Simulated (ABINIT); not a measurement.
# A GW chain in ABINIT: KCl (Pm-3m), part 2 of 2

Aim: the G0W0 gap of KCl (Pm-3m) on LDA, step by step.

ABINIT 10.8.3; LDA and many-body steps on it, plane waves. Known limits of the many-body steps: not at the basis limit; coarse k mesh.

So far. Step 2 (Ground state): The gap is indirect, with the least direct gap 0.21 eV higher. Step 3 (Bands along the symmetry lines): The gap is 4.364 eV, as in the run before at this level.

### Step 4. Empty states on the mesh, 4×4×4 mesh, 82 bands

Level of this step: DFT, LDA, plane waves, norm-conserving pseudopotentials (ABINIT).

The sums over transitions need many empty states on a uniform mesh; this step solves for them.

Input file run.abi:

```
acell 3*1.0 Angstrom
rprim 
  3.839196000000 0.000000000000 0.000000000000
  0.000000000000 3.839196000000 0.000000000000
  0.000000000000 0.000000000000 3.839196000000
ntypat 2
znucl 19 17
natom 2
typat 1 2
xred 
  0.000000000000 0.000000000000 0.000000000000
  0.500000000000 0.500000000000 0.500000000000
pp_dirpath "pseudos"
pseudos "K.upf, Cl.upf"
ecut 32
ngkpt 4 4 4
nshiftk 1
shiftk 0 0 0
kptopt 1
chksymbreak 0
iscf -2
irdden 1
istwfk *1
nband 82
nbdbuf 6
tolwfr 1e-09
nstep 60
prtvol 0
indata_prefix "in"
outdata_prefix "out"
tmpdata_prefix "tmp"
```

The run is started by

```sh
OMP_NUM_THREADS=1 mpirun -n 4 abinit run.abi > log
```

Numbers of over 12 decimals in the logs are rounded to 6 here.

Log:

```text
.Version 10.8.3 of ABINIT. v10.8.2 released Aug 2026.

 Symmetries : space group Pm -3 m (#221); Bravais cP (primitive cubic)
[... echo of the input left out ...]
== DATASET  1 ==================================================================
-   mpi_nproc: 4, omp_nthreads: 1 (-1 if OMP is not activated)

--- !DatasetInfo
iteration_state: {dtset: 1, }
dimensions: {natom: 2, nkpt: 10, mband: 82, nsppol: 1, nspinor: 1, nspden: 1, mpw: 3362, }
cutoff_energies: {ecut:  32.0, pawecutdg:  -1.0, }
electrons: {nelect:   1.60000000E+01, charge:   0.00000000E+00, occopt:   1.00000000E+00, tsmear:   1.00000000E-02, }

 Real(R)+Recip(G) space primitive vectors, cartesian coordinates (Bohr,Bohr^-1):
 R(1)=  7.2550290  0.0000000  0.0000000  G(1)=  0.1378354  0.0000000  0.0000000
 R(2)=  0.0000000  7.2550290  0.0000000  G(2)=  0.0000000  0.1378354  0.0000000
 R(3)=  0.0000000  0.0000000  7.2550290  G(3)=  0.0000000  0.0000000  0.1378354
 Unit cell volume ucvol=  3.8187168E+02 bohr^3
 Angles (23,13,12)=  9.00000000E+01  9.00000000E+01  9.00000000E+01 degrees

 getcut: wavevector=  0.0000  0.0000  0.0000  ngfft=  40  40  40
         ecut(hartree)=     32.000   => boxcut(ratio)=   2.16511

--- Pseudopotential description ------------------------------------------------
- K Generated using ONCVPSP code by D. R. Hamann
- 19.00000   9.00000  180309                  znucl, zion, pspdat
12 -1012 2 -1 2170                            pspcod,pspxc,lmax,lloc,mmax
     nproj     2     2     2
  pspatm : epsatm=    8.21740868
         --- l  ekb(1:nproj) -->
             0   10.940065    0.829722
             1    4.437415    0.568178
             2   -3.386874   -1.066382
 pspatm: atomic psp has been read  and splines computed

- Cl Generated using ONCVPSP code by D. R. Hamann
- 17.00000   7.00000  180309                  znucl, zion, pspdat
12 -1012 2 -1 1016                            pspcod,pspxc,lmax,lloc,mmax
     nproj     2     2     2
  pspatm : epsatm=    8.88507506
         --- l  ekb(1:nproj) -->
[...]
pspatm: atomic psp has been read  and splines computed

--------------------------------------------------------------------------------

================================================================================
 prteigrs : about to open file out_EIG
 Non-SCF case, kpt    1 (  0.00000  0.00000  0.00000), residuals and eigenvalues=
  1.22E-10  1.90E-10  2.14E-10  6.76E-10  9.01E-10  1.88E-10  2.60E-10  4.40E-10
  2.71E-10  3.27E-10  5.32E-10  1.69E-10  5.12E-10  8.40E-10  3.76E-10  5.90E-10
  1.94E-10  2.18E-10  9.50E-10  3.97E-10  5.81E-10  9.65E-10  4.56E-11  4.18E-10
[...]
1.40E-05  9.39E-10
 -9.9284E-01 -4.3363E-01 -3.8930E-01 -3.8930E-01 -3.8930E-01  1.8248E-02
  1.8248E-02  1.8248E-02  1.8639E-01  2.5542E-01  2.5542E-01  4.0877E-01
  4.0877E-01  4.0877E-01  5.1413E-01  5.1413E-01  5.9657E-01  5.9657E-01
[...]
2.0172E+00  2.0494E+00  2.0494E+00  2.0494E+00  2.0783E+00  2.0783E+00
  2.0783E+00  2.1388E+00  2.1388E+00  2.1388E+00  2.1454E+00  2.1454E+00
  2.1454E+00  2.1880E+00  2.1881E+00  2.2024E+00
 prteigrs : prtvol=0 or 1, do not print more k-points.

--- !ResultsGS
iteration_state: {dtset: 1, }
comment   : Summary of ground state results
lattice_vectors:
- [  7.2550290,   0.0000000,   0.0000000, ]
- [  0.0000000,   7.2550290,   0.0000000, ]
- [  0.0000000,   0.0000000,   7.2550290, ]
lattice_lengths: [   7.25503,    7.25503,    7.25503, ]
lattice_angles: [ 90.000,  90.000,  90.000, ] # degrees, (23, 13, 12)
lattice_volume:   3.8187168E+02
convergence: {deltae:  0.000E+00, res2:  0.000E+00, residm:  9.984E-10, diffor:  0.000E+00, }
etotal    :  -4.64606587E+01
entropy   :   0.00000000E+00
fermie    :   2.60130862E-02
cartesian_stress_tensor: null
pressure_GPa: null
xred      :
- [  0.0000E+00,   0.0000E+00,   0.0000E+00,  K]
- [  5.0000E-01,   5.0000E-01,   5.0000E-01, Cl]
cartesian_forces: null
force_length_stats: {min: null, max: null, mean: null, }

 Integrated electronic density in atomic spheres:
 ------------------------------------------------
 Atom  Sphere_radius  Integrated_density
[...]
================================================================================

 ----iterations are completed or convergence reached----

 Mean square residual over all n,k,spin=   44.511E-11; max=  99.836E-11
 reduced coordinates (array xred) for    2 atoms
       0.000000000000      0.000000000000      0.000000000000
       0.500000000000      0.500000000000      0.500000000000

 cartesian coordinates (angstrom) at end:
    1      0.000000     0.000000     0.000000
    2      1.919598     1.919598     1.919598
 length scales=  1.889726125908  1.889726125908  1.889726125908 bohr
              =  1.000000000000  1.000000000000  1.000000000000 angstroms
 prteigrs : about to open file out_EIG
 Eigenvalues (hartree) for nkpt=  10  k points:
 kpt#   1, nband= 82, wtk=  0.01563, kpt=  0.0000  0.0000  0.0000 (reduced coord)
[...]
1.86330    1.89063    2.01720    2.04940    2.04940    2.04940    2.07834    2.07834
   2.07834    2.13878    2.13878    2.13878    2.14541    2.14541    2.14541    2.18797
   2.18809    2.20236
 prteigrs : prtvol=0 or 1, do not print more k-points.

== END DATASET(S) ==============================================================
================================================================================

 -outvars: echo values of variables after computation  --------
            nband          82
             nkpt          10
          spgroup         221
 [... the other variables as echoed above ...]

 Calculation completed.
```

The job ended after 21 s (4 MPI ranks of Arm Neoverse V1, shared host; peak memory 0.3 GiB; 83 s of CPU time).

Numbers from this step:

- gap: 4.364 eV
- k of the valence top: 0.5, 0.5, 0
- k of the conduction bottom: 0, 0, 0
- least direct gap: 4.575 eV
- k points computed: 10
- lowest point of the top converged band, above the valence top: 57.4914 eV

On this mesh the gap is 4.364 eV.

### Step 5. Screening, 4×4×4 mesh, 76 bands, screening to 130.6 eV

The RPA dielectric matrix is built and inverted for each q.

This step: RPA screening on LDA, plane waves, norm-conserving pseudopotentials.

Edit run.abi of step 4 so:

```diff
@@ -20,10 +20,11 @@
 chksymbreak 0
-iscf -2
-irdden 1
 istwfk *1
-nband 82
-nbdbuf 6
-tolwfr 1e-09
-nstep 60
-prtvol 0
+occopt 1
+irdwfk 1
+optdriver 3
+nband 76
+ecuteps 4.8
+inclvkb 2
+awtr 1
+symchi 1
 indata_prefix "in"
```

Log:

```text
.Version 10.8.3 of ABINIT. v10.8.2 released Aug 2026.

 Symmetries : space group Pm -3 m (#221); Bravais cP (primitive cubic)
[... echo of the input left out ...]
== DATASET  1 ==================================================================
-   mpi_nproc: 4, omp_nthreads: 1 (-1 if OMP is not activated)

--- !DatasetInfo
iteration_state: {dtset: 1, }
dimensions: {natom: 2, nkpt: 10, mband: 76, nsppol: 1, nspinor: 1, nspden: 1, mpw: 3362, }
cutoff_energies: {ecut:  32.0, pawecutdg:  -1.0, }
electrons: {nelect:   1.60000000E+01, charge:   0.00000000E+00, occopt:   1.00000000E+00, tsmear:   1.00000000E-02, }

 SCREENING: Calculation of the susceptibility and dielectric matrices

 Based on a program developped by R.W. Godby, V. Olevano, G. Onida, and L. Reining.
 Incorporated in ABINIT by V. Olevano, G.-M. Rignanese, and M. Torrent.
.Using double precision arithmetic ; gwpc =  8

[... cell and pseudopotentials left out ...]
--------------------------------------------------------------------------------

 ==== K-mesh for the wavefunctions ====
 Number of points in the irreducible wedge :    10
[... list of points left out ...]
 Together with 48 symmetry operations and time-reversal symmetry
 yields    64 points in the full Brillouin Zone.

 ==== Q-mesh for the screening function ====
 Number of points in the irreducible wedge :    10
[... list of points left out ...]
 Together with 48 symmetry operations and time-reversal symmetry
 yields    64 points in the full Brillouin Zone.

 setmesh: FFT mesh size selected  =    25x   25x   25
          total number of points  =        15625

 vcoul_init : cutoff-mode = AUXILIARY_FUNCTION
 q-points for optical limit:   1
     1)      0.000010    0.000020    0.000030

- screening: taking advantage of time-reversal symmetry
- Maximum band index for partially occupied states nbvw = 8
- Remaining bands to be divided among processors   nbcw = 68
- Number of bands treated by each node ~17

 Number of electrons calculated from density =   16.0000; Expected =   16.0000
 average of density, n =  0.041899
 r_s =    1.7861
 omega_plasma =   19.7450 [eV]

 calculating chi0 at frequencies [eV] :
  1    0.000000E+00    0.000000E+00
  2    0.000000E+00    1.974499E+01

--------------------------------------------------------------------------------
  q-point number  1        q = ( 0.000000, 0.000000, 0.000000) [r.l.u.]
--------------------------------------------------------------------------------
[... chi0 elements left out ...]
 For q-point:  0.000010 0.000020 0.000030
  dielectric constant =   2.5332
  dielectric constant without local fields =   2.9833

  Average fulfillment of the sum rule on Im[epsilon] for q-point    1 :     64.90  [%]
[... wings left out ...]
  q-point number  2        q = ( 0.250000, 0.000000, 0.000000) [r.l.u.]
--------------------------------------------------------------------------------
[... chi0 elements left out ...]
  Average fulfillment of the sum rule on Im[epsilon] for q-point    2 :     75.11  [%]

 [... 8 further q-points ...]
```

Wall time 13 s (4 MPI ranks); peak memory 0.62 GiB; 51 s of CPU time.

Numbers from this step:

* ε∞ with local fields, on this mesh, along the program's q direction: 2.533
* the same without local fields: 2.983
* plasma frequency: 19.75 eV
* plane waves in the screening matrix: 179

Local fields lower ε∞ by 15 %. On a Γ-centred mesh this coarse the value itself is usually too large, while a short band sum pulls it down.

### Step 6. Self-energy, 4×4×4 mesh, 76 bands, screening to 130.6 eV

The self-energy is evaluated for the states that the input lists, and the levels follow from it, in one-shot runs by the linearised quasiparticle equation.

This step: G0W0 on LDA, plane waves, norm-conserving pseudopotentials.

Edit run.abi of step 5 so:

```diff
@@ -23,8 +23,17 @@
 irdwfk 1
-optdriver 3
+optdriver 4
 nband 76
+gwcalctyp 0
+ecutsigx 32
+symsigma 1
+nkptgw 2
+kptgw 
+  0.5000000000 0.5000000000 0.0000000000
+  0.0000000000 0.0000000000 0.0000000000
+bdgw 
+  6 10
+  6 11
 ecuteps 4.8
-inclvkb 2
-awtr 1
-symchi 1
+irdscr 1
+ppmodel 1
 indata_prefix "in"
```

Log:

```text
.Version 10.8.3 of ABINIT. v10.8.2 released Aug 2026.

 Symmetries : space group Pm -3 m (#221); Bravais cP (primitive cubic)
[... echo of the input left out ...]
== DATASET  1 ==================================================================
-   mpi_nproc: 4, omp_nthreads: 1 (-1 if OMP is not activated)

--- !DatasetInfo
iteration_state: {dtset: 1, }
dimensions: {natom: 2, nkpt: 10, mband: 76, nsppol: 1, nspinor: 1, nspden: 1, mpw: 3362, }
cutoff_energies: {ecut:  32.0, pawecutdg:  -1.0, }
electrons: {nelect:   1.60000000E+01, charge:   0.00000000E+00, occopt:   1.00000000E+00, tsmear:   1.00000000E-02, }

 SIGMA: Calculation of the GW corrections

 Based on a program developped by R.W. Godby, V. Olevano, G. Onida, and L. Reining.
 Incorporated in ABINIT by V. Olevano, G.-M. Rignanese, and M. Torrent.
.Using double precision arithmetic ; gwpc =  8

[... cell and pseudopotentials left out ...]
--------------------------------------------------------------------------------

 ==== K-mesh for the wavefunctions ====
 Number of points in the irreducible wedge :    10
[... list of points left out ...]
 Together with 48 symmetry operations and time-reversal symmetry
 yields    64 points in the full Brillouin Zone.

 ==== Q-mesh for screening function ====
 Number of points in the irreducible wedge :    10
[... list of points left out ...]
 Together with 48 symmetry operations and time-reversal symmetry
 yields    64 points in the full Brillouin Zone.

 vcoul_init : cutoff-mode = AUXILIARY_FUNCTION
 q-points for optical limit:   1
     1)      0.000010    0.000020    0.000030
 setmesh: FFT mesh size selected  =    40x   40x   40
          total number of points  =        64000

 Number of electrons calculated from density =   16.0000; Expected =   16.0000
 average of density, n =  0.041899
 r_s =    1.7861
 omega_plasma =   19.7450 [eV]

 === KS Band Gaps ===
  >>>> For spin  1
   Minimum direct gap =   4.5754 [eV], located at k-point      :   0.0000  0.0000  0.0000
   Fundamental gap    =   4.3641 [eV], Top of valence bands at :   0.5000  0.5000  0.0000
                                       Bottom of conduction at :   0.0000  0.0000  0.0000
 SIGMA fundamental parameters:
 PLASMON POLE MODEL  1
 number of plane-waves for SigmaX                 3287
 number of plane-waves for SigmaC and W            179
 number of plane-waves for wavefunctions          3287
 number of bands                                    76
 number of independent spin polarizations            1
 number of spinorial components                      1
 number of k-points in IBZ                          10
 number of q-points in IBZ                          10
 number of symmetry operations                      48
 number of k-points in BZ                           64
 number of q-points in BZ                           64
 number of frequencies for dSigma/dE                 9
 frequency step for dSigma/dE [eV]                0.25
 number of omega for Sigma on real axis              0
 max omega for Sigma on real axis  [eV]           0.00
 zcut for avoiding poles [eV]                     0.10

 EPSILON^-1 parameters (SCR file):
 dimension of the eps^-1 matrix on file            179
 dimension of the eps^-1 matrix used               179
 number of plane-waves for wavefunctions          3287
 number of bands                                    76
 number of q-points in IBZ                          10
 number of frequencies                               2
 number of real frequencies                          1
 number of imag frequencies                          1

 matrix elements of self-energy operator (all in [eV])

 Perturbative Calculation

--- !SelfEnergy_ee
iteration_state: {dtset: 1, }
kpoint     : [   0.500,    0.500,    0.000, ]
spin       : 1
KS_gap     :    5.807
QP_gap     :    9.155
Delta_QP_KS:    3.348
data: !SigmaeeData |
     Band     E0 <VxcDFT>   SigX SigC(E0)      Z dSigC/dE  Sig(E)    E-E0       E
        6  -0.527 -13.141 -17.932   2.428   0.799  -0.251 -15.029  -1.888  -2.415
        7  -0.527 -13.141 -17.932   2.428   0.799  -0.251 -15.029  -1.888  -2.415
        8   0.708 -14.212 -18.713   2.292   0.801  -0.248 -15.982  -1.769  -1.061
        9   6.515  -8.500  -3.630  -3.041   0.863  -0.158  -6.921   1.579   8.094
       10   7.678  -9.675  -4.394  -3.100   0.859  -0.164  -7.802   1.873   9.551

--- !SelfEnergy_ee
iteration_state: {dtset: 1, }
kpoint     : [   0.000,    0.000,    0.000, ]
spin       : 1
KS_gap     :    4.575
QP_gap     :    7.635
Delta_QP_KS:    3.060
data: !SigmaeeData |
     Band     E0 <VxcDFT>   SigX SigC(E0)      Z dSigC/dE  Sig(E)    E-E0       E
        6   0.497 -14.027 -18.565   2.304   0.801  -0.248 -15.817  -1.790  -1.293
        7   0.497 -14.027 -18.565   2.304   0.801  -0.248 -15.817  -1.790  -1.293
        8   0.497 -14.027 -18.565   2.304   0.801  -0.248 -15.817  -1.790  -1.293
        9   5.072  -8.504  -3.956  -3.071   0.860  -0.162  -7.234   1.270   6.342
       10   6.950  -8.940  -3.847  -3.016   0.863  -0.159  -7.149   1.791   8.741
       11   6.950  -8.940  -3.847  -3.016   0.863  -0.159  -7.149   1.791   8.741

== END DATASET(S) ==============================================================
================================================================================

 -outvars: echo values of variables after computation  --------
           etotal      0.0000000000E+00
            nband          76
             nkpt          10
          spgroup         221
 [... the other variables as echoed above ...]

 Calculation completed.
```

It took 7.3 s on 4 MPI ranks; peak memory 0.64 GiB; 29 s of CPU time.

Numbers from this step:

```
G0W0 gap on the points computed              : 7.403 eV
starting gap on the mesh                     : 4.364 eV
k of the valence top                         : 0.5, 0.5, 0
k of the conduction bottom                   : 0, 0, 0
Z at the valence top                         : 0.801
Z at the conduction bottom                   : 0.86
least direct G0W0 gap on the computed points : 7.635 eV
```

The gap on the mesh goes from 4.36 eV to 7.40 eV, a correction of +3.04 eV.

Limits: finite bands, cutoff and mesh; coarse k mesh. v1 is the top filled band, c1 the lowest empty one. The levels before and after the correction (eV, zero at the valence-band top of each column):

```csv
,conduction bottom,valence top
Kohn-Sham,4.36,0.00
G0W0,7.40,0.00
```

```csv
,level,energy (eV)
Kohn-Sham,(0.5 0.5 0) v3-v2,-1.235
Kohn-Sham,(0.5 0.5 0) v1,0.000
Kohn-Sham,(0.5 0.5 0) c1,5.807
Kohn-Sham,(0.5 0.5 0) c2,6.971
Kohn-Sham,Γ v3-v1,-0.211
Kohn-Sham,Γ c1,4.364
Kohn-Sham,Γ c2-c3,6.243
G0W0,(0.5 0.5 0) v3-v2,-1.354
G0W0,(0.5 0.5 0) v1,0.000
G0W0,(0.5 0.5 0) c1,9.155
G0W0,(0.5 0.5 0) c2,10.612
G0W0,Γ v3-v1,-0.232
G0W0,Γ c1,7.403
G0W0,Γ c2-c3,9.802
```

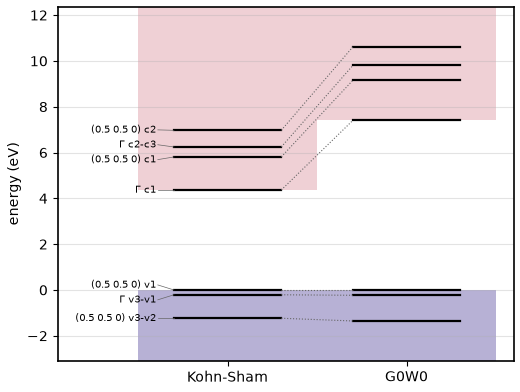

Levels before and after the correction. Shaded: valence and conduction bands.

### Step 7. Where the time went

Times are wall times on 4 MPI ranks of Arm Neoverse V1, shared host, good to a factor of about two.

```csv
step,time,share,memory (GiB)
ground state,8.5 s,13 %,0.29
bands along the symmetry lines,14 s,22 %,0.28
empty states on the mesh,21 s,33 %,0.3
screening,13 s,20 %,0.62
self-energy,7.3 s,12 %,0.64
```

### Step 8. Results

```
LDA gap              : 4.36 eV, indirect
G0W0 gap on the mesh : 7.40 eV
GW settings          : 4×4×4 mesh, 76 bands, screening to 130.6 eV, Godby-Needs plasmon pole
known limits         : not at the basis limit; coarse k mesh
```

What this shows: G0W0 moves the gap on the mesh from 4.36 eV to 7.40 eV (+3.04 eV), with Z of 0.80 and 0.86 at the edges. Local fields lower the RPA ε∞ on this mesh from 2.98 to 2.53; a Γ-centred mesh this coarse tends to raise both, most where the direct gap is narrow, while a short band sum lowers them. Only 2 of the mesh's irreducible points were corrected, so a valley elsewhere could overtake. The dearest step here is «empty states on the mesh». Bands and cutoff are finite, so the gap is not at the basis limit. The miss can reach some tenths of an eV and take either sign; the mesh is an error of its own. In the G0W0 run levels were corrected at 2 k points alone, so a gap called «on the mesh» is the least over those, and an edge elsewhere would be missed. The 4×4×4 mesh is coarse for this cell, which bears on the long-range parts of exchange and screening.

[Paths, hosts, dates, memory and timing lines, banners, echoed tables and standing remarks are left out of the program output.]

[Logs are printed without paths, hosts, clocks, repeated set-up lines and the standing remarks that a program may print on its own settings, such as how far it seeks lower states.]

[Runs of the session that timed out or met a known fault of the program may be left out.]

[Hosts, paths, dates, database ids (printed as entryN), source tags and the programs' standing remarks are cut or masked in the printed files.]

[G0W0 gaps are taken among the corrected bands and points alone; a level outside them can change the order at an edge.]

[Where the unnamed code stands beside ABINIT at settings called matched, ABINIT's density can come from a denser mesh and the files from another edition; pairs whose starting gaps differed by over 0.03 eV were left out, so agreement reads better than it is.]
